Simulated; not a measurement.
**SiClF₃: single-point calculation**

SiClF₃, computed with RKS wB97X-V/def2-TZVPP.

The geometry comes from this level: PBE0-D4/def2-TZVP.

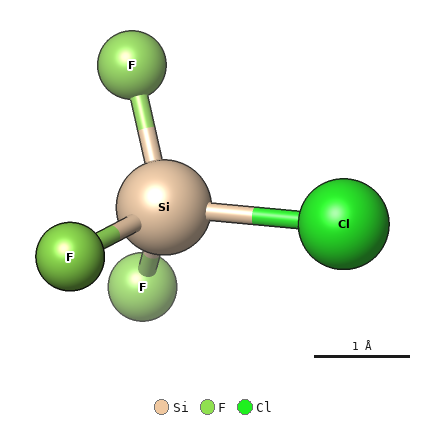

Fig. 1: The input geometry (ball-and-stick view, seen at a tilt). Bond lengths as drawn: Cl–Si 2.00 Å and F–Si 1.57 Å.

## Key numbers

| quantity | value |
| --- | --- |
| outcome | converged |
| total energy | −28556.4825 eV |
| SCF solution under orbital rotations | stable |
| hardware | 4 CPU threads, shared host |
| wall time | 2.8 s (CPU time 9.8 s) |
| peak memory | 0.74 GiB |

## The input
```yaml
crystal:
  periodic: [false, false, false]
  atoms:
    - {symbol: Si, position_ang: [-0.323683, 1.801987, -1.371835]}
    - {symbol: F, position_ang: [0.774587, 1.684407, -2.482238]}
    - {symbol: F, position_ang: [-0.979393, 3.221019, -1.468826]}
    - {symbol: Cl, position_ang: [-1.707120, 0.377140, -1.606177]}
    - {symbol: F, position_ang: [0.366871, 1.667499, 0.027473]}
basis:
  gaussian: {orbitals: def2-TZVPP}
hamiltonian: {xc: {name: wB97X-V}}
```

Launched with:
```bash
dft run in.yaml --threads 4 --pin off --events-out ev --progress --plain --max-ram 66560MiB --backend cpu
```

## Log
```
Functional definition: wB97X-V
  name "wB97X-V"
  cite "Mardirossian & Head-Gordon, Phys. Chem. Chem. Phys. 16, 9904 (2014) doi:10.1039/C3CP54374A"
  cite "Becke, J. Chem. Phys. 107, 8554 (1997) doi:10.1063/1.475007"
  cite "Vydrov & Van Voorhis, J. Chem. Phys. 133, 244103 (2010) doi:10.1063/1.3521275"
  parameter omega = 0.3/bohr
  parameter cx = 0.167
  parameter cx1 = 0.603
  parameter cx2 = 1.194
  parameter css0 = 0.556
  parameter css1 = -0.257
  parameter cos0 = 1.219
  parameter cos1 = -1.850
  parameter b = 6.0
  parameter c = 0.01
  exchange = spin_sum(e_x_unif_sr(omega)*poly(b97_u_x, 1 - cx, cx1, cx2)) + cx*exact_x_sr(omega) + exact_x_lr(omega)
  correlation = spin_sum(e_c_pw_same_spin*poly(b97_u_same, css0, css1))
      + integral(e_c_pw_opposite_spin*poly(b97_u_opposite, cos0, cos1)) + vv10(b, c)
1069 factors; their error is unknown
172 factors; integrals over basis functions are off by at most 4.0e-5 eV
mean field evaluation 1: about -28552.9818 eV, gradient 4.9e1 eV
mean field evaluation 2: about -28552.8034 eV, gradient 5.5e1 eV
mean field evaluation 4: about -28556.4309 eV, gradient 8.1e-1 eV
mean field evaluation 8: about -28556.4825 eV, gradient 1.1e-1 eV
mean field -28556.48246121 eV, -1049.4313741706 hartree, gradient 6.2e-5 eV, S^2 0.000000; 0 other end points of the search recorded, 0 dependent functions left out
reference -28556.48245981 eV, -1049.4313741191 hartree; 29, 29 occupied and 148, 148 virtual orbitals, 1069 factors
Total energy: -28556.48245981 eV, -1049.4313741191 hartree
```

Hardware: 4 threads of AMD EPYC 7R13. The machine was shared, and the program was a development build.
